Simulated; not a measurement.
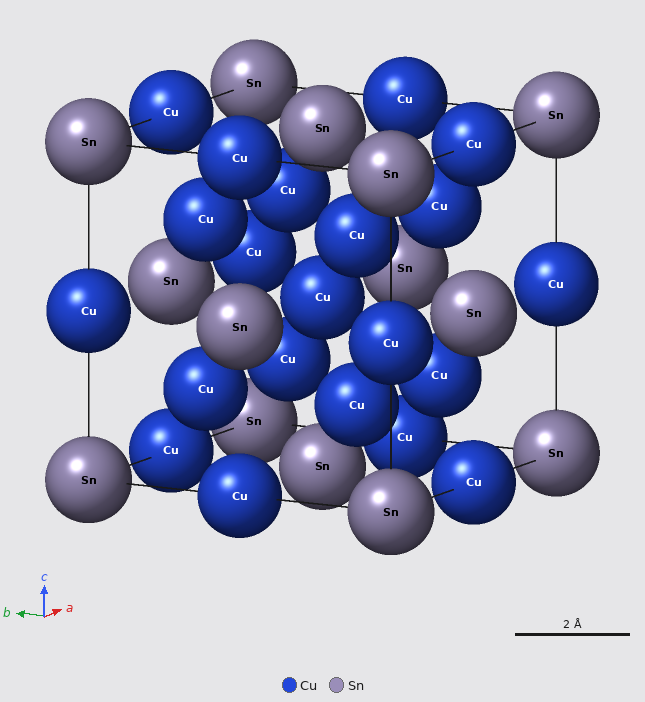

Figure 1. The structure as given in the input (spheres-only view of the cell 4 times as large as that of the calculation, set on its symmetry axes, seen at an oblique angle). An atom can appear more than once, as a periodic image.

**Cu3Sn: single-point calculation**

The run: single-point calculation of Cu3Sn (Fm-3m, 4 atoms in the cell). Method and program: DFT r2SCAN, scalar-relativistic, plane waves, PAW, no spin polarisation.

The structure derives from a Materials Project entry.

**The input**
```yaml
crystal:
  lattice:
    - [0.0, 3.0406061518, 3.0406061518]
    - [3.0406061518, 0.0, 3.0406061518]
    - [3.0406061518, 3.0406061518, 0.0]
  atoms:
    - { symbol: Cu, position: [0.5, 0.5, 0.5] }
    - { symbol: Cu, position: [0.75, 0.75, 0.75] }
    - { symbol: Cu, position: [0.25, 0.25, 0.25] }
    - { symbol: Sn, position: [0.0, 0.0, 0.0] }
basis:
  ecutwfc: 500
kpoints:
  mp_grid: { grid: [16, 16, 16] }
hamiltonian:
  xc: r2scan
scf:
  occupations: { method: gaussian, width: 0.15 }
output:
  forces: true
  stress: true
  eigenvalues: true
```

Hardware: 1 thread of Arm Neoverse V1, 24 GiB of memory available, shared host.

Launch command:
```bash
dft run input.yaml --threads 1 --pin off --max-ram 2560MiB --backend cpu --events-out ev --progress --plain --runs-dir out
```

**What the program printed**
```
Engine: dft, aarch64-unknown-linux-gnu
Pseudopotentials: kind: paw
Pseudopotential: Cu, paw, valence charge 19, recommended cutoff 500 eV (meta_gga), Cu.paw
Pseudopotential: Sn, paw, valence charge 14, recommended cutoff 500 eV (meta_gga), Sn.paw
Functional definition: r2SCAN
  parameter k0 = 0.174
  parameter k1 = 0.065
  parameter a1 = 4.9479
  exchange = r2scan_x(k0 = k0, k1 = k1, a1 = a1)
  correlation = r2scan_c
Crystal: 4 atoms, lattice volume = 56.223 Å³
Basis set: ecut = 500 eV, 1411 PW (Γ), exchange–correlation on 128×128×128 points (64 copies of the dense FFT grid, shifted against one another)
Bands: 43, of which v1, the nominal top of the filled ones, is band 36 counted from 1 (35 counted from 0)
Symmetry: 48 space group operations
Space group: Fm-3m (ITA 225), of the structure as read, at distance tolerance 3.8e-5 Å
k-points: 145 of 4096
Non-local potential: Cu, projectors of the file, l = 0: 3, l = 1: 2, l = 2: 3, l = 3: 1
Non-local potential: Sn, projectors of the file, l = 0: 2, l = 1: 2, l = 2: 2, l = 3: 2
PAW form: soft (Blöchl's): semilocal exchange-correlation on the pseudo side does not see the compensation charge
PAW frozen core: Cu, regenerated for the run's functional (the file was generated under x = pbe(κ = 0.804, μ = 0.2195149727645171), c = pbe(β = 0.06672455060314922))
PAW frozen core: Sn, regenerated for the run's functional (the file was generated under x = pbe(κ = 0.804, μ = 0.2195149727645171), c = pbe(β = 0.06672455060314922))
PAW one-centre angular grid: Cu, 590 points (default); XC on 160 Gauss nodes
PAW one-centre angular grid: Sn, 590 points (default); XC on 249 of its mesh's 2787 points in the sphere
Initial density: superposition of atomic densities (neutral atoms: chi_scale 0, normalization atom), corrected by the library's trained network
Initial wavefunctions: pseudopotential atomic-orbital guess
Functional: x = r2scan, c = r2scan; τ floored in thin density (d = 2e-4 eV/Å³)
SCF iter   1: F=—  HF=-25932.077350 eV  |F-HF|=—  |Δ(HF+E_count)|=         —  Δρ=3.58e-2  dr2=4.20e-1  dr2_τ=4.04e-3  ethr=1.77e-3  ⟨swp⟩=6.0  Hψ=22581  notcnv=0  defer=23
preconditioner: auto → Kerker (q_TF=auto, 2.836 Å⁻¹)  [metal: Δε(μ)=0.032 eV  Ē_g=13.895 eV  σ=0.150 eV  W_gap=0.12  n_scr=14 (ndim 8)  ℏωp=34.0 eV  f_vac=0.000  D(μ)=0.89/eV (n_scr^D=0)]
SCF iter   2: F=—  HF=-25932.042195 eV  |F-HF|=—  |Δ(HF+E_count)|=   3.52e-2  Δρ=1.26e-2  dr2=3.53e-2  dr2_τ=3.74e-3  ethr=5.91e-4  ⟨swp⟩=2.0  Hψ=10599  notcnv=0  defer=303
SCF iter   3: F=—  HF=-25932.011823 eV  |F-HF|=—  |Δ(HF+E_count)|=   3.04e-2  Δρ=7.80e-3  dr2=2.54e-2  dr2_τ=1.43e-4  ethr=4.98e-5  ⟨swp⟩=2.0  Hψ=11740  notcnv=0  defer=303
SCF iter   4: F=—  HF=-25932.005594 eV  |F-HF|=—  |Δ(HF+E_count)|=   6.23e-3  Δρ=2.04e-3  dr2=1.63e-3  dr2_τ=2.67e-5  ethr=3.58e-5  ⟨swp⟩=1.3  Hψ=7459  notcnv=0  defer=303
SCF iter   5: F=—  HF=-25932.005475 eV  |F-HF|=—  |Δ(HF+E_count)|=   1.20e-4  Δρ=1.26e-3  dr2=3.90e-4  dr2_τ=5.88e-6  ethr=2.29e-6  ⟨swp⟩=2.0  Hψ=8455  notcnv=0  defer=303
SCF iter   6: F=—  HF=-25932.005849 eV  |F-HF|=—  |Δ(HF+E_count)|=   3.74e-4  Δρ=5.20e-4  dr2=6.58e-5  dr2_τ=1.42e-6  ethr=5.49e-7  ⟨swp⟩=2.0  Hψ=8427  notcnv=0  defer=303
SCF iter   7: F=—  HF=-25932.005924 eV  |F-HF|=—  |Δ(HF+E_count)|=   7.48e-5  Δρ=1.35e-4  dr2=5.31e-6  dr2_τ=9.35e-8  ethr=9.27e-8  ⟨swp⟩=2.0  Hψ=11080  notcnv=0  defer=304
SCF iter   8: F=—  HF=-25932.005927 eV  |F-HF|=—  |Δ(HF+E_count)|=   3.11e-6  Δρ=2.96e-5  dr2=3.90e-7  dr2_τ=4.54e-9  ethr=7.48e-9  ⟨swp⟩=2.0  Hψ=8581  notcnv=0  defer=304
SCF iter   9: F=-25932.005927 eV  HF=-25932.005927 eV  |F-HF|=7.42e-10  |Δ(HF+E_count)|=   3.49e-8  Δρ=4.81e-6  dr2=1.04e-8  dr2_τ=2.07e-10  ethr=1.41e-10  ⟨swp⟩=8.6  Hψ=27072  notcnv=0
SCF 1 converged in 9 iterations: F = -25932.005927 eV  dr2 = 1.04e-8
  greatest PAW one-centre occupation: 1.000 electrons in one spin orbital (limit 2), on the Cu atom at site 0 (counted from 0), in its partial waves of l = 0
SCF converged after 9 iterations
Free energy (F): -25932.005927 eV
Harris-Foulkes:  -25932.005927 eV  (|F-HF|=7.42e-10)
Internal energy: -25931.995511 eV  (E = F + TS)
E sigma→0 (E₀):  -25932.000719 eV
Entropy (-TS):   -0.010416 eV (-2.604 meV/atom)
Fermi energy:    16.494891 eV
--- Per-component energies (eV) ---
  E_band       = -1214.852604
  E_kinetic    = 1088.529060
  E_local      = -13661.241899  (includes V_loc(G=0)·N_el)
  E_nonlocal   = 1166.474180
  E_hartree    = 6249.470192
  E_xc         = -624.395869
  E_vxc        = -476.475813  (∫ρ·V_xc dr)
  E_paw        = -9208.855359  (= ΣΔE_a)
  E_vpaw       = -1864.411653  (= ΣTr[D̂ρ^β])
  E_aug_tail   = 0.000429  (compensation charges beyond the density's cutoff)
  E_vtau       = 33.341673  (kinetic-family band-sum trace: ∫τ·v_τ [+ j·A + Jᵃ·Aᵃ] dr)
  E_ewald      = -10941.808241
  E_core_change = -0.168004  (= ΣΔE_core)
  E_smearing   = -0.010416  (= −TS)
  E_closure    = -0.000000  (closes the sum)
  Σ components = -25932.005927   (vs F -25932.005927, Δ=0.00e0)
--- Forces (eV/Å), atoms counted from 1 ---
  atom   1  Cu     0.00000000    -0.00000000     0.00000000
  atom   2  Cu     0.00000000    -0.00000000    -0.00000000
  atom   3  Cu    -0.00000000     0.00000000     0.00000000
  atom   4  Sn    -0.00000000     0.00000000    -0.00000000
  max |Σ_I F_I| component: 5.78e-18 eV/Å
--- Stress (GPa, compression-positive) ---
        0.081672       0.000000      -0.000000
       -0.000000       0.081672      -0.000000
        0.000000      -0.000000       0.081672
  P = ⅓ Tr σ = 0.0817 GPa (0.817 kbar)
--- Band table (eV; the first three rows and the last of 145) ---
  k-point 0: bands = ["-100.6855", "-100.6845", "-100.2083", "-56.5195", "-56.5195", "-56.5195", "-56.5142", "-56.5142", "-56.5142", "-56.0451", "-56.0451", "-56.0451", "-6.0513", "-6.0513", "-6.0513", "-5.9949", "-5.9949", "4.3672", "11.5334", "11.5334", "11.5334", "11.8554", "11.8554", "12.6620", "12.6620", "12.6620", "13.4863", "13.4863", "13.4863", "13.4912", "13.4912", "13.7414", "13.7414", "18.5717", "18.8582", "18.8582", "18.8582", "20.0105", "20.0105", "20.0105", "21.1281", "21.9645", "21.9645"]
  k-point 1: bands = ["-100.6855", "-100.6845", "-100.2083", "-56.5195", "-56.5194", "-56.5194", "-56.5143", "-56.5143", "-56.5142", "-56.0451", "-56.0451", "-56.0451", "-6.0513", "-6.0509", "-6.0509", "-5.9948", "-5.9948", "4.4173", "11.4910", "11.5266", "11.5266", "11.8807", "11.8807", "12.6554", "12.6554", "12.6645", "13.4139", "13.4139", "13.4341", "13.5513", "13.5513", "13.7374", "13.7374", "17.8250", "18.7037", "18.7037", "19.0033", "20.1877", "20.1877", "20.2031", "21.4984", "21.8890", "21.8890"]
  k-point 2: bands = ["-100.6854", "-100.6845", "-100.2083", "-56.5194", "-56.5193", "-56.5193", "-56.5144", "-56.5144", "-56.5143", "-56.0451", "-56.0451", "-56.0451", "-6.0512", "-6.0497", "-6.0497", "-5.9945", "-5.9945", "4.5668", "11.3592", "11.5144", "11.5144", "11.9466", "11.9466", "12.6367", "12.6367", "12.6620", "13.2886", "13.3285", "13.3285", "13.5989", "13.5989", "13.7284", "13.7284", "16.8161", "18.4184", "18.4184", "18.8520", "20.4225", "20.4225", "20.6679", "21.5333", "21.8488", "21.8488"]
  k-point 144: bands = ["-100.6850", "-100.6850", "-100.2083", "-56.5212", "-56.5203", "-56.5171", "-56.5171", "-56.5130", "-56.5129", "-56.0452", "-56.0452", "-56.0447", "-6.0473", "-6.0473", "-6.0288", "-5.9998", "-5.9860", "7.5584", "10.1923", "10.1923", "11.0475", "12.1034", "12.3901", "12.3901", "12.5000", "12.6907", "12.6907", "13.0448", "13.0679", "13.6601", "13.6601", "13.6939", "13.7545", "13.8958", "13.8958", "13.9373", "20.6280", "20.7663", "21.3348", "21.3348", "27.5416", "27.5416", "28.1616"]
```

**Results in brief**

- outcome: converged
- space group (tolerance 0.01 Å): Fm-3m (225)
- electrons treated: 71
- free energy: −25932.0059 eV
- Fermi energy: 16.495 eV
- gap on the k-point mesh: none (metallic)
- pressure: 0.08 GPa
- largest force (length of the vector): under 0.001 eV/Å
- wall time: 50 s
- peak memory: 0.71 GiB
